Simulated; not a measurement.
## CmAs: parallel and opposed starts

A self-consistent run ends on one state, which hangs on the start. Several orders of CmAs are therefore started and their energies compared.

Calculated with an electronic-structure code; LDA; plane-wave spin-polarised DFT, collinear, default PAW files, self-consistent single point.

In doubt: an open 5f shell, unless half filled, can sit in one of many states, so energies may not be the lowest and differences between runs may mislead.

### Step 1. Set-up

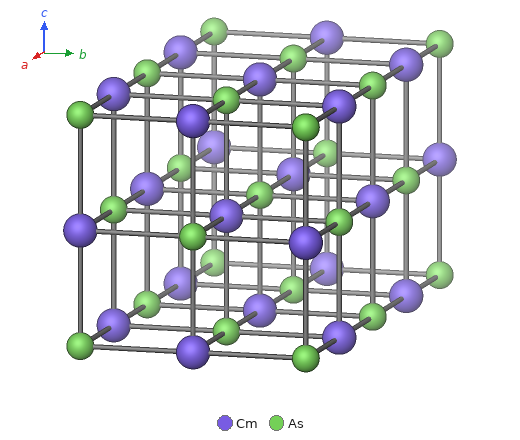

The starting structure, seen slightly off an axis (curium blue, arsenic green). 2×1×1 cells are drawn. This picture shows the conventional cell, with its axes. Some periodic images of atoms are drawn too.

### Step 2. Start 1: ferro +

A self-consistent run from these starting moments shows which magnetic state they lead to.

All moments start parallel, the simplest order.

Input file input.yaml:

```yaml
crystal:
  lattice:
    - [0.0, 2.9505, 2.9505]
    - [2.9505, 0.0, 2.9505]
    - [2.9505, 2.9505, 0.0]
  atoms:
    - { symbol: Cm, position: [0.5, 0.5, 0.5], spin: 7.0 }
    - { symbol: As, position: [0.0, 0.0, 0.0] }
magnetization:
  spin_polarized: true
kpoints:
  mp_grid: { grid: [10, 10, 10] }
hamiltonian:
  xc: lda
scf:
  occupations: { method: fermi_dirac, width: 0.05 }
  lower_state_search: "off"
checkpoint:
  write: ground.run
  compress: false
  write_wavefunctions: false
  write_every: 100000
output:
  write_density: true
  write_potential: true
  elf: true
  volumetric_format: npy
```

Launch:

```sh
$ dft run input.yaml --threads 4 --pin off --max-ram 8192MiB --backend cpu --events-out ev --progress --plain --runs-dir out
```

Numbers of over 12 decimals in the logs are rounded to 6 here.

The log of the run:

```text
Engine: dft, x86_64-unknown-linux-gnu
Pseudopotentials: kind: paw
Pseudopotential: Cm, paw, valence charge 18, recommended cutoff 420 eV (normal), Cm.paw
Pseudopotential: As, paw, valence charge 15, recommended cutoff 420 eV (normal), As.paw
Functional definition: SPW92
  exchange = slater_x
  correlation = pw_c
Crystal: 2 atoms, lattice volume = 51.371 Å³
Basis set: ecut = 420 eV, 965 PW (Γ)
Bands: 24, of which v1, the nominal top of the filled ones, is band 17 counted from 1 (16 counted from 0)
Symmetry: 48 space group operations
Space group: Fm-3m (ITA 225), of the structure as read, at distance tolerance 3.7e-5 Å
Magnetic group: BNS 225.116 (UNI 1618), of the structure as read, at distance tolerance 3.7e-5 Å
k-points: 47 of 1000
Non-local potential: Cm, projectors of the file, l = 0: 3, l = 1: 2, l = 2: 2, l = 3: 3
Non-local potential: As, projectors of the file, l = 0: 2, l = 1: 2, l = 2: 3, l = 3: 1
PAW form: soft (Blöchl's): semilocal exchange-correlation on the pseudo side does not see the compensation charge
PAW frozen core: Cm, regenerated for the run's functional, and the local potential with it (the file was generated under x = pbe(κ = 0.804, μ = 0.219515), c = pbe(β = 0.066725))
PAW frozen core: As, regenerated for the run's functional, and the local potential with it (the file was generated under x = pbe(κ = 0.804, μ = 0.219515), c = pbe(β = 0.066725))
PAW one-centre angular grid: Cm, 590 points (default); XC on 64 Gauss nodes
PAW one-centre angular grid: As, 590 points (default); XC on 64 Gauss nodes
Initial density: superposition of atomic densities (chi_scale 0.1, normalization cell, long waves kept (reshape's long-wave potential 0.00 eV rms))
Starting moments: Σ|m| = 7 μB on 1 of 2 sites
Initial wavefunctions: pseudopotential atomic-orbital guess
Functional: x = slater, c = lda
SCF iter   1: F=—  HF=-20557.752336 eV  |F-HF|=—  |Δ(HF+E_count)|=         —  Δρ=1.30e-1 (↑1.30e-1 ↓6.03e-2)  dr2=8.92e0  dr2_m=3.50e0  M=6.402 μB ∫|m|=6.402 μB  β_m=0.59  ethr=3.10e-3  ⟨swp⟩=5.7  Hψ=8332  notcnv=0
Mixer restart at iter 1: flushing history
preconditioner: auto → Kerker (q_TF=auto, 2.534 Å⁻¹)  [metal: Δε(μ)=0.044 eV  Ē_g=10.511 eV  σ=0.050 eV  W_gap=0.22  n_scr=14 (ndim 8)  ℏωp=23.7 eV  f_vac=0.000  D(μ)=6.08/eV (n_scr^D=64)]
spin=Collinear: Kerker preconditioning applied to the charge; magnetization (m = ρ↑ − ρ↓) channel mixes plain (no charge-response kernel on spin).
SCF iter   2: F=—  HF=-20557.118996 eV  |F-HF|=—  |Δ(HF+E_count)|=   6.33e-1  Δρ=7.96e-2 (↑7.96e-2 ↓6.42e-2)  dr2=1.17e0  dr2_m=2.29e0  M=6.741 μB ∫|m|=6.804 μB  β_m=1.00  ethr=3.10e-3  ⟨swp⟩=2.5  Hψ=4759  notcnv=0  defer=16
SCF iter   3: F=—  HF=-20555.884897 eV  |F-HF|=—  |Δ(HF+E_count)|=    1.23e0  Δρ=2.16e-2 (↑2.09e-2 ↓2.16e-2)  dr2=2.58e-1  dr2_m=1.48e-1  M=6.878 μB ∫|m|=6.969 μB  β_m=1.00  ethr=3.10e-3  ⟨swp⟩=2.0  Hψ=3751  notcnv=0  defer=15
SCF iter   4: F=—  HF=-20556.810571 eV  |F-HF|=—  |Δ(HF+E_count)|=   9.26e-1  Δρ=8.39e-3 (↑3.94e-3 ↓8.39e-3)  dr2=3.43e-2  dr2_m=1.53e-2  M=6.946 μB ∫|m|=7.061 μB  β_m=1.00  ethr=7.81e-4  ⟨swp⟩=2.2  Hψ=4103  notcnv=0  defer=15
SCF iter   5: F=—  HF=-20557.300219 eV  |F-HF|=—  |Δ(HF+E_count)|=   4.90e-1  Δρ=2.80e-3 (↑1.94e-3 ↓2.80e-3)  dr2=2.00e-2  dr2_m=1.41e-4  M=6.948 μB ∫|m|=7.073 μB  β_m=0.30  ethr=1.04e-4  ⟨swp⟩=1.6  Hψ=3831  notcnv=0  defer=15
Mixer restart at iter 5: flushing history
spin-set hold released at iteration 5 (site moments contracting): the magnetisation degrees of freedom join the quasi-Newton model from the next iteration; the mixer history was flushed
SCF iter   6: F=—  HF=-20557.612887 eV  |F-HF|=—  |Δ(HF+E_count)|=   3.13e-1  Δρ=2.00e-3 (↑1.32e-3 ↓2.00e-3)  dr2=9.71e-3  dr2_m=1.57e-4  M=6.949 μB ∫|m|=7.074 μB  β_m=0.65  ethr=6.07e-5  ⟨swp⟩=2.4  Hψ=4009  notcnv=0  defer=15
SCF iter   7: F=—  HF=-20557.910136 eV  |F-HF|=—  |Δ(HF+E_count)|=   2.97e-1  Δρ=6.24e-4 (↑5.54e-4 ↓6.24e-4)  dr2=1.09e-3  dr2_m=1.51e-5  M=6.950 μB ∫|m|=7.079 μB  β_m=0.59  ethr=2.94e-5  ⟨swp⟩=2.0  Hψ=4484  notcnv=0  defer=15
SCF iter   8: F=—  HF=-20557.909861 eV  |F-HF|=—  |Δ(HF+E_count)|=   2.75e-4  Δρ=2.93e-4 (↑2.93e-4 ↓2.83e-4)  dr2=1.44e-4  dr2_m=4.09e-6  M=6.949 μB ∫|m|=7.078 μB  β_m=0.72  ethr=3.31e-6  ⟨swp⟩=2.9  Hψ=4405  notcnv=0  defer=15
SCF iter   9: F=—  HF=-20557.909865 eV  |F-HF|=—  |Δ(HF+E_count)|=   3.03e-6  Δρ=1.39e-4 (↑1.24e-4 ↓1.39e-4)  dr2=3.91e-5  dr2_m=2.64e-7  M=6.949 μB ∫|m|=7.077 μB  β_m=0.86  ethr=4.35e-7  ⟨swp⟩=1.6  Hψ=2740  notcnv=0  defer=15
SCF iter  10: F=—  HF=-20557.909868 eV  |F-HF|=—  |Δ(HF+E_count)|=   3.13e-6  Δρ=2.64e-5 (↑2.63e-5 ↓2.64e-5)  dr2=1.69e-6  dr2_m=2.17e-8  M=6.949 μB ∫|m|=7.077 μB  β_m=0.89  ethr=1.18e-7  ⟨swp⟩=2.0  Hψ=2806  notcnv=0  defer=15
SCF iter  11: F=—  HF=-20557.909868 eV  |F-HF|=—  |Δ(HF+E_count)|=   2.46e-7  Δρ=1.26e-5 (↑1.07e-5 ↓1.26e-5)  dr2=3.81e-7  dr2_m=1.72e-9  M=6.949 μB ∫|m|=7.077 μB  β_m=0.86  ethr=5.13e-9  ⟨swp⟩=2.5  Hψ=3576  notcnv=0  defer=15
SCF iter  12: F=—  HF=-20557.909868 eV  |F-HF|=—  |Δ(HF+E_count)|=   7.67e-8  Δρ=9.58e-6 (↑9.58e-6 ↓8.20e-6)  dr2=1.26e-7  dr2_m=5.81e-10  M=6.949 μB ∫|m|=7.077 μB  β_m=0.93  ethr=3.03e-10  ⟨swp⟩=4.4  Hψ=7891  notcnv=0
SCF iter  13: F=-20557.909868 eV  HF=-20557.909868 eV  |F-HF|=5.68e-9  |Δ(HF+E_count)|=   2.37e-8  Δρ=2.28e-6 (↑2.28e-6 ↓1.88e-6)  dr2=1.06e-8  dr2_m=1.12e-10  M=6.949 μB ∫|m|=7.077 μB  ethr=3.03e-10  ⟨swp⟩=2.6  Hψ=5371  notcnv=0
SCF 1 converged in 13 iterations: F = -20557.909868 eV  dr2 = 1.06e-8
  greatest PAW one-centre occupation: 0.999 electrons in one spin orbital (limit 2), on the As atom at site 1 (counted from 0), in its partial waves of l = 2
SCF converged after 13 iterations
Magnetization: 6.9488 μB (19.9744 up, 13.0256 down)
Absolute magnetization: 7.0742 μB (∫|ρ↑−ρ↓|, with the PAW one-centre terms)
Spin contamination: 0.0379 ħ² per cell (⟨S²⟩ above its minimum at these occupations)
Per-site moments (μB) at R_I (Å): [(6.661442, 1.217081), (-0.058422, 1.217081)]
Free energy (F): -20557.909868 eV
Harris-Foulkes:  -20557.909868 eV  (|F-HF|=5.68e-9)
Internal energy: -20557.906930 eV  (E = F + TS)
E sigma→0 (E₀):  -20557.908399 eV
Entropy (-TS):   -0.002938 eV (-1.469 meV/atom)
Fermi energy:    12.779940 eV
--- Per-component energies (eV) ---
  E_band       = -198.375533
  E_kinetic    = 462.123723
  E_local      = -3450.440525  (includes V_loc(G=0)·N_el)
  E_nonlocal   = 121.401159
  E_hartree    = 1598.609350
  E_xc         = -254.679149
  E_vxc        = -272.837101  (∫ρ·V_xc dr)
  E_paw        = -15248.264059  (= ΣΔE_a)
  E_vpaw       = -255.836350  (= ΣTr[D̂ρ^β])
  E_aug_tail   = 0.000011  (compensation charges beyond the density's cutoff)
  E_ewald      = -3789.082151
  E_core_change = 2.424712  (= ΣΔE_core)
  E_smearing   = -0.002938  (= −TS)
  E_closure    = -0.000000  (closes the sum)
  Σ components = -20557.909868   (vs F -20557.909868, Δ=0.00e0)
--- Band table (eV; the first three rows and the last of 94) ---
  k-point 0 ↑: bands = [... 13 lower, 10.0207, 10.2512, 10.2512, 10.2512, 13.8403, 13.8403, 13.8403, 13.8910, ... 3 higher]
  k-point 1 ↑: bands = [... 13 lower, 10.0289, 10.2303, 10.2303, 10.2520, 12.5920, 13.0002, 13.0002, 14.1385, ... 3 higher]
  k-point 2 ↑: bands = [... 13 lower, 10.0512, 10.1816, 10.1816, 10.2540, 11.3492, 12.0491, 12.0491, 14.5199, ... 3 higher]
  k-point 46 ↓: bands = [... 13 lower, 13.3214, 13.5011, 13.6435, 13.6674, 13.7412, 13.7988, 13.9930, 15.8790, ... 3 higher]
```

It took 2.3 s on 4 threads of Intel Xeon 6975P-C (Granite Rapids), shared host; peak memory 0.46 GiB; 5.2 s of CPU time.

In the SCF lines HF is the Harris–Foulkes energy and dr2 the Hartree energy of the density residual, in eV; the loop may stop once dr2 is under the threshold and the program's other checks hold. Hψ counts applications of the Hamiltonian.

Site moment by atom:

```tsv
atom	site moment (μB)
Cm1	6.66
As2	-0.06
```

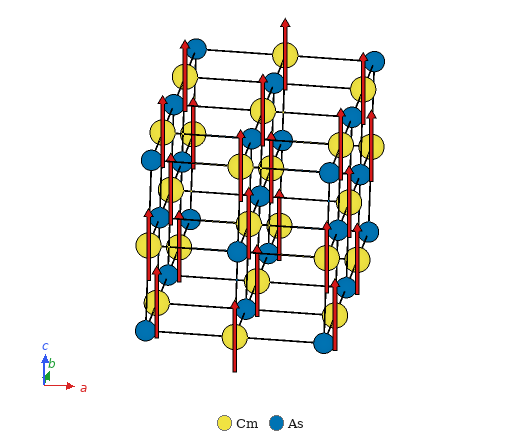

Site moment as arrows, the longest 6.66 μB. Up and down stand for the sign. Arrows give size and sign along the axis of quantisation, drawn up and down the page. 1×2×1 conventional cells are drawn. Some periodic images of atoms are drawn too.

The run ends ferromagnetic, with moments up to 6.66 μB.

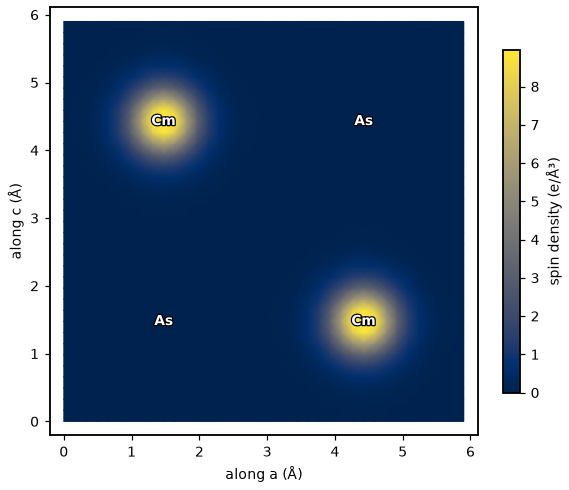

Spin density in the ac plane of the conventional cell at fractional y = 0.000, with atoms of Cm and As within 0.2 Å of it. The map starts off the cell's origin, so that atoms lie inside it.

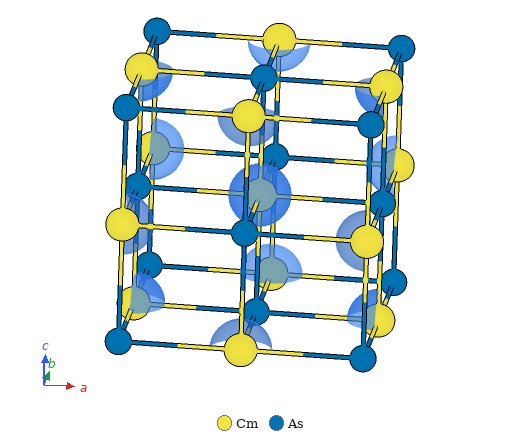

Surface of spin density = 0.92 e/Å³, which holds about 70 % of the integral of its size.

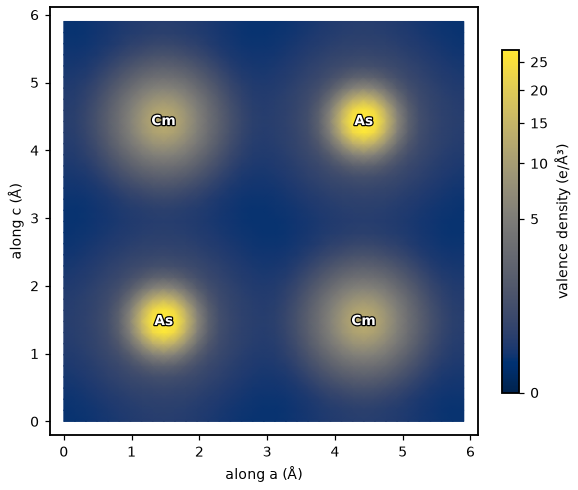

Valence density in the ac plane of the conventional cell at fractional y = 0.000, with atoms of Cm and As within 0.2 Å of it. It is the smooth field of the valence electrons, not physical close to the nuclei. The map starts off the cell's origin, so that atoms lie inside it. The colour scale is stretched toward low values.

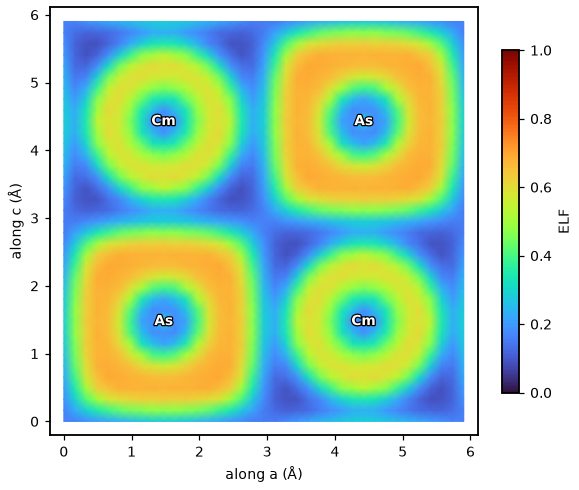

ELF in the ac plane of the conventional cell at fractional y = 0.000, with atoms of Cm and As within 0.2 Å of it. It is the smooth field of the valence electrons, not physical close to the nuclei. The map starts off the cell's origin, so that atoms lie inside it.

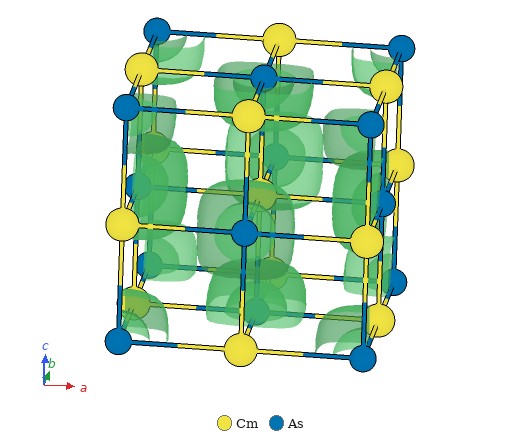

Surface of ELF = 0.62.

(Part 1 of 2 ends here.)

[Logs and program files are shortened in this print: banners, set-up blocks, solver, clock and traceback lines can be left out without a mark of their own.]

[Logs are printed without paths, hosts, clocks, repeated set-up lines and the standing remarks that a program may print on its own settings, such as how far it seeks lower states.]

[Hosts, paths, dates, database ids (printed as entryN), source tags and the programs' standing remarks are cut or masked in the printed files.]

[Where a cell is said to come from a database of computed structures, the database is the Materials Project.]
